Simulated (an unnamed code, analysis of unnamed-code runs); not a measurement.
## Formation energy and levels of the hydrogen on a lattice site H_O in Li2O (Fm-3m)

Aim: at which Fermi levels does H_O in Li2O (Fm-3m) change its charge? The model is a cell of 96 host atoms with 1 O taken out and 1 H put in.

Calculated with the unnamed code; place-levels on r2SCAN runs: charge-transition levels and formation energies with image-charge correction and potential alignment at the atomic sites.

**1. Starting point**

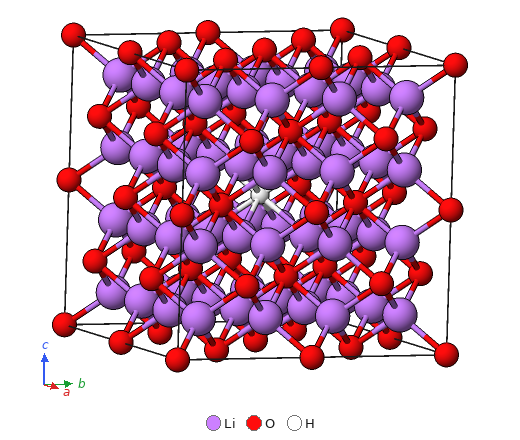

The cell as given, slightly off an axis (lithium purple, oxygen red, hydrogen white). Some periodic images of atoms are drawn too.

The cell holds 96 atoms: 64 Li, 31 O and 1 H. Cell: a = 9.146 Å, b = 9.146 Å, c = 9.146 Å, α = 90.0°, β = 90.0°, γ = 90.0°. It derives from Li2O (space group Fm-3m). Nearest the centre at fractional (0.500, 0.500, 0.500): H93 at 0.00 Å, Li4 at 1.98 Å, Li31 at 1.98 Å, Li20 at 1.98 Å, Li54 at 1.98 Å, Li62 at 1.98 Å, Li73 at 1.98 Å, Li39 at 1.98 Å.

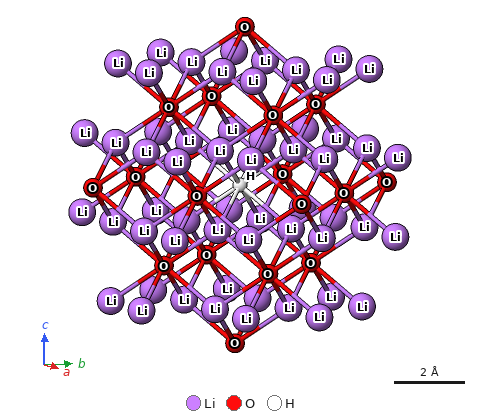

The atoms within 5 Å of the centre.

Known beforehand: the electronic dielectric constant, 2.93, and the static one, 6.74, computed on the host (DFPT, PBEsol, on the LDA cell), and a cell off the functional's own equilibrium shifts the ionic part.

The cell's shortest repeat is 9.1 Å.

**2. What was run first**

Levels follow from differences of total energies between charge states, each relaxed by itself.

Random displacements of about 0.05 Å break the site symmetry at the start, so that the relaxation can reach a distorted minimum if there is one. Forces are taken at the zone centre alone. The cell holds 1 electron fewer than the neutral one, with a uniform background that keeps it neutral on the whole.

The sampling was tested on the host first: at the k-points planned (1x1x1 Gamma-centred) its energy lies 0.002 eV an atom from the dense-mesh value, under the bound of 0.02 eV set for this test; that bounds the host's error, not the defect's.

One of the inputs; charge, spin and start change from state to state.

Contents of qp1.relax_smeared/input.yaml:

```yaml
crystal:
  lattice:
    - [9.14563335, 0.0, 0.0]
    - [0.0, 9.14563335, 0.0]
    - [0.0, 0.0, 9.14563335]
  atoms:
    - { symbol: Li, position: [0.125, 0.125, 0.375] }
    - { symbol: Li, position: [0.125, 0.375, 0.125] }
[... 1 atom line left out ...]
    - { symbol: Li, position: [0.375, 0.375, 0.375] }
[... 15 atom lines left out ...]
    - { symbol: Li, position: [0.375, 0.375, 0.625] }
[... 3 atom lines left out ...]
    - { symbol: O, position: [0.25, 0.25, 0.5] }
[... 6 atom lines left out ...]
    - { symbol: Li, position: [0.375, 0.625, 0.375] }
[... 3 atom lines left out ...]
    - { symbol: O, position: [0.25, 0.5, 0.25] }
[... 3 atom lines left out ...]
    - { symbol: Li, position: [0.375, 0.625, 0.625] }
[... 7 atom lines left out ...]
    - { symbol: O, position: [0.25, 0.5, 0.75] }
    - { symbol: O, position: [0.25, 0.75, 0.5] }
[... 5 atom lines left out ...]
    - { symbol: Li, position: [0.625, 0.375, 0.375] }
[... 3 atom lines left out ...]
    - { symbol: O, position: [0.5, 0.25, 0.25] }
[... 3 atom lines left out ...]
    - { symbol: Li, position: [0.625, 0.375, 0.625] }
[... 7 atom lines left out ...]
    - { symbol: O, position: [0.5, 0.25, 0.75] }
[... 1 atom line left out ...]
    - { symbol: O, position: [0.75, 0.25, 0.5] }
    - { symbol: Li, position: [0.625, 0.625, 0.375] }
[... 8 atom lines left out ...]
    - { symbol: O, position: [0.5, 0.75, 0.25] }
    - { symbol: O, position: [0.75, 0.5, 0.25] }
[... 5 atom lines left out ...]
    - { symbol: Li, position: [0.625, 0.625, 0.625] }
[... 3 atom lines left out ...]
    - { symbol: H, position: [0.5, 0.5, 0.5] }
    - { symbol: O, position: [0.5, 0.75, 0.75] }
    - { symbol: O, position: [0.75, 0.5, 0.75] }
    - { symbol: O, position: [0.75, 0.75, 0.5] }
  host:
    repeats: [2, 2, 2]
    atoms:
      - { symbol: Li, position: [0.25, 0.25, 0.75] }
      - { symbol: Li, position: [0.25, 0.75, 0.25] }
      # ... 10 more atoms of the perfect host
total_charge: 1
basis:
  ecutwfc: 500
  xc_grid: 2
hamiltonian:
  xc: r2scan
kpoints:
  mp_grid: { grid: [1, 1, 1] }
scf:
  occupations: { method: fermi_dirac, width: 0.01 }
  max_iter: 100
output:
  forces: true
  charged_corrections:
    epsilon: 2.93
    static_epsilon: 6.74
    defect_position: [0.5, 0.5, 0.5]
relax:
  f_tol: 0.01
  max_steps: 80
  random_displacement: { amplitude: 0.05, seed: 8961 }
checkpoint:
  write: "../qp1.relax_smeared.run"
  compress: false
  write_wavefunctions: true
  write_every: 100000
```

The run is started by

```bash
> dft run input.yaml --threads 4 --pin off --max-ram 14131MiB --backend cpu --events-out ev --progress --plain --runs-dir out
```

The run of this state that the levels use, under r2SCAN:

Contents of qp1.point/input.yaml:

```yaml
crystal:
  checkpoint: "../qp1.relax_smeared.run"
  host: checkpoint
total_charge: 1
basis:
  ecutwfc: 500
  xc_grid: 2
hamiltonian:
  xc: r2scan
kpoints:
  mp_grid: { grid: [1, 1, 1] }
scf:
  occupations: { method: fermi_dirac, width: 0.01 }
  max_iter: 100
output:
  forces: true
  eigenvalues: true
  charged_corrections:
    epsilon: 2.93
    static_epsilon: 6.74
    defect_position: [0.5, 0.5, 0.5]
  eigenstates: { localisation: true }
  populations: true
  band_densities: [{ bands: [v1, v1] }, { bands: [c1, c1] }]
  write_density: true
  write_potential: true
  volumetric_format: npy
checkpoint:
  read: "../qp1.relax_smeared.run"
  write: "../qp1.point.run"
  compress: false
  write_wavefunctions: false
  write_every: 100000
```

Relaxations under r2SCAN at the zone centre alone; times on 4 threads of Arm Neoverse V2, shared host:

```csv
charge,moment (μB),occupations,outcome,steps,largest displacement against the far atoms (Å),time
+1,0,fermi-dirac,converged,5,0.14,54 s
0,1,fermi-dirac,converged,15,1.36,6.6 min
```

Single points under r2SCAN at the zone centre alone; times on 4 threads of Arm Neoverse V2, shared host:

```csv
charge,moment (μB),occupations,outcome,time
+1,0,fermi-dirac,converged,7.7 s
0,1,fermi-dirac,converged,35 s
```

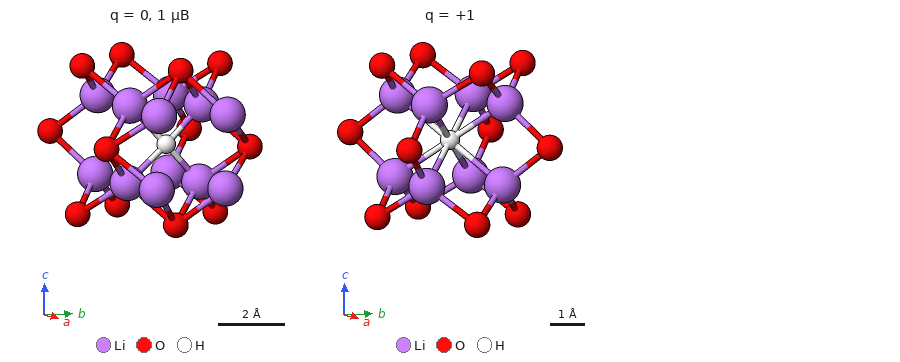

The structures near the centre after relaxation with r2SCAN, by charge.

Distances (Å) from H93 to the nearest atoms after relaxation with r2SCAN:

```csv
charge,moment (μB),1.,2.,3.,4.,5.,6.
0,1,Li 1.69,Li 1.69,Li 1.69,Li 1.69,O 2.56,O 2.56
+1,0,Li 2.12,Li 2.12,Li 2.12,Li 2.12,Li 2.12,Li 2.12
```

**3. place-levels, r2SCAN**

A charged cell interacts with its images and the background, and its potential has another zero than the host's. place-levels removes the first by a point-charge model, screened by the static dielectric constant since the ions have relaxed around the charge, and the second by comparing potentials at atoms far from the defect.

The host is a run of the defect-free crystal in the same cutoffs, grids and k-points, so that basis and sampling errors cancel in part in the differences. Its band edges come from a run of the primitive cell that searches the zone for them. The host is run in a cell of 12 atoms on a matching mesh. Chemical potentials are energies per atom of O (O2 molecule) and H (H2 molecule), run with the same functional and cutoff.

Contents of levels.point.yaml:

```yaml
host:
  run: host.point.run
  levels_from: { run: edges.point.run }
states: [qp1.point.run, q0_M1.point.run]
geometry_from:
  qp1.point.run: qp1.relax_smeared.run
  q0_M1.point.run: q0_M1.relax_smeared.run
chemical_potentials:
  O:
    energy: -565.983079
    dataset: "<sha256 of the dataset>"
  H:
    energy: -15.945667
    dataset: "<sha256 of the dataset>"
epsilon: 2.93
static_epsilon: 6.74
vertical:
  - { from: qp1.point.run, to: qp1.point_neutral.run }
```

The run is started by

```bash
> dft place-levels levels.point.yaml -- --threads 4 --pin off --max-ram 14131MiB
```

Numbers of over 12 decimals in the logs are rounded to 6 here.

The log of the run:

```text
[... repeated set-up lines and file paths are left out, and long positions are rounded to six places ...]
(+1/0) 4.987 eV above the valence edge, 0.780 eV under the conduction edge
formation energy of charge +1: +2.567 eV with the Fermi level at the valence edge
formation energy of charge 0: +7.554 eV with the Fermi level at the valence edge
vertical +1 to 0: no energy, since no alignment is typed
  the change from vertical[0].from (qp1.point.run) to vertical[0].to (qp1.point_neutral.run): by its potential at epsilon 2.93 it is spread over the cell along a vector, with an rms radius of about 7.7 Å (4.4 4.4 4.4 Å across the planes of the cell's [...]
  edges by r2scan of host.levels_from (edges.point.run), its mesh sampled to repeats of 32.33 Å (the valence edge -0.006 eV and the conduction edge -0.001 eV from those of the host's own run), gap 5.767 eV; the host is sampled to repeats of 9.15 Å
  the defect's cells are sampled to repeats of 9.15 Å, like sampling
  charge +1: -30880.2506 eV with its correction of +0.241 eV, at epsilon 6.74, aligned at sites: -0.0900 eV, mean over 51 atomic sites at or beyond 4.57 Å from the defect at [0.5000, 0.5000, 0.5000], with +0.000000 for the charge's moments and without [...]
  charge 0: +0.000 eV for its dipole among its images, +0.012 omitted
  of states[0] (qp1.point.run): it parts from the run at its places by a charge that spreads by about 4.4 Å along one vector (1.6 Å or more is wide), by its potential at epsilon 2.93, taken for that of held ions (one typed too small widens it), where the cell [...]
  of states[1] (q0_M1.point.run): its only k-point is the zone centre, where a defect's energies can be off by tenths of an eV or more: see "From the zone centre to a mesh" in the quickstart; [...]
  of vertical[0].from (qp1.point.run): its only k-point is the zone centre, where a defect's energies can be off by tenths of an eV or more: see "From the zone centre to a mesh" in the quickstart; [...]
  of vertical[0].to (qp1.point_neutral.run): its only k-point is the zone centre, where a defect's energies can be off by tenths of an eV or more: see "From the zone centre to a mesh" in the quickstart; stability_check_not_made
```

The job ended after 0.22 s (4 threads of Arm Neoverse V2, shared host).

Levels between the charges placed, in eV above the valence top:

```csv
,gap (eV),(+1/0)
r2SCAN,5.77,4.99
```

Corrections by state:

```csv
charge,moment (μB),image terms and alignment (eV),band filling (eV),ε used,"over the lowest of its charge, as the program ranks them, band filling apart (eV)"
+1,0.0,0.241,-,6.74,0.000
0,1.0,0.000,-,-,0.000
```

The charged structures listed were also run neutral, and place-levels reads from each pair, by the potential or the spins, how wide the charge is by which they differ; that can be the carrier of either run.

```csv
charge,rms radius (Å),spread where it is widest against the cell (Å),wide from (Å),reading
+1,7.7,4.42,1.58,wide
```

The neutral runs of these pairs need not share the spin of the lowest neutral state, and very wide values only mean spread over the cell.

From the program's caveats on the states, each cut to its opening words:

- charge +1: it parts from the run at its places by a charge that spreads by about 4.4 Å along one vector (1.6 Å or more is wide), by its potential at epsilon 2.93, taken [...]
- charge +1, 0 (1 μB): its only k-point is the zone centre, where a defect's energies can be off by tenths of an eV or more
- charge 0 (1 μB): its displacements don't fall off away from the defect: farther atoms stand 0.012 Å off the host's places
- charge 0 (1 μB): flagged: stability check not made

The host's formation energy from the elements is -1.983 eV per atom; it sets how far the chemical potentials can move.

Limit set by the element alone; other compounds of these elements are not counted. Chemical potentials from the elements' reference states: Li 0.00 eV, O -5.95 eV, H 0.00 eV. Formation energies (Li-rich), with the Fermi level at the valence top and at the conduction bottom (gap 5.77 eV):

```csv
charge,at valence top (eV),at conduction bottom (eV),correction included (eV)
+1,-3.38,2.38,0.24
0,1.60,1.60,0.00
```

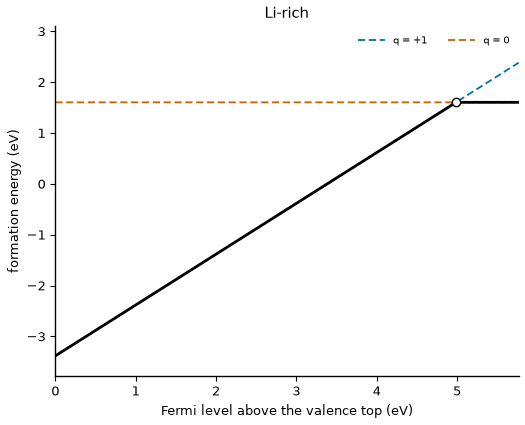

Formation energy against Fermi level; the thick line follows the lowest charge state and circles mark the transition levels.

Limit set by the element alone; other compounds of these elements are not counted. Chemical potentials from the elements' reference states: O 0.00 eV, Li -2.97 eV, H 0.00 eV. Formation energies (O-rich), with the Fermi level at the valence top and at the conduction bottom (gap 5.77 eV):

```csv
charge,at valence top (eV),at conduction bottom (eV),correction included (eV)
+1,2.57,8.33,0.24
0,7.55,7.55,0.00
```

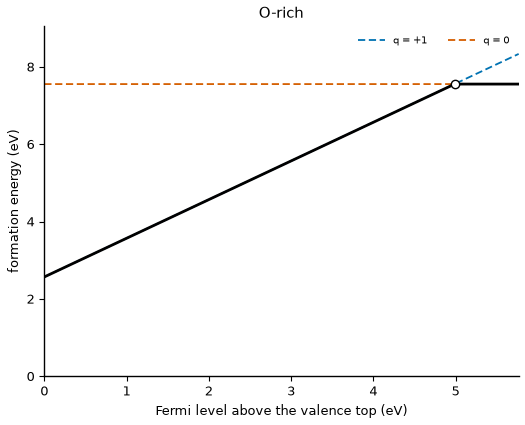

Formation energy against Fermi level; the thick line follows the lowest charge state and circles mark the transition levels.

**4. Results**

| Property | Result |
| --- | --- |
| gap of the host | 5.77 eV (r2SCAN) |
| level (plus 1/0) | 4.99 eV above the valence top |
| lowest of the charges placed, just above the valence top (0.02 eV) | +1 |
| lowest of the charges placed, just below the conduction bottom (0.02 eV) | 0 |
| lowest formation energy at mid-gap of the charges run, Li-rich | -0.50 eV |
| lowest formation energy at mid-gap of the charges run, O-rich | 5.45 eV |

**Reading.** Of the charges placed (0 and +1), the lowest changes at 4.99 eV (+1/0) above the valence top, in a gap of 5.77 eV. Charges above +1 and below 0 were not placed, so these runs say nothing of levels that involve them. States placed: +1 at 0 μB; 0 at 1 μB. Other spin states or structures, where not listed, weren't placed. At charge 0 the atom put in ends up to 1.4 Å from its starting place, so the name tells the start alone and the levels can join different sites. H is taken at its element; compounds, which aren't counted here, bound the chemical potentials and would shift these formation energies. Limits: sampling at the zone centre alone can move energies of charged and open-shell states by tenths of an eV or more in cells of this size; r2SCAN makes the gap too small and tends to spread out bound carriers; where a gas molecule sets a chemical potential or the host's formation energy, its binding is uncorrected.

[Logs are printed without paths, hosts, clocks, repeated set-up lines and the standing remarks that a program may print on its own settings, such as how far it seeks lower states.]

[Hosts, paths, dates, database ids (printed as entryN), source tags and the programs' standing remarks are cut or masked in the printed files.]

[Where a table of states has a column of steps, it counts the stored structures, which are thinned; the runs took as many ionic steps or more.]

[A defect's name tells the site on which it was built; relaxed atoms can leave that site.]

[For some hosts the program warned that the k-mesh of the response run may be too coarse for force constants and the static dielectric constant; such warnings are not shown here.]
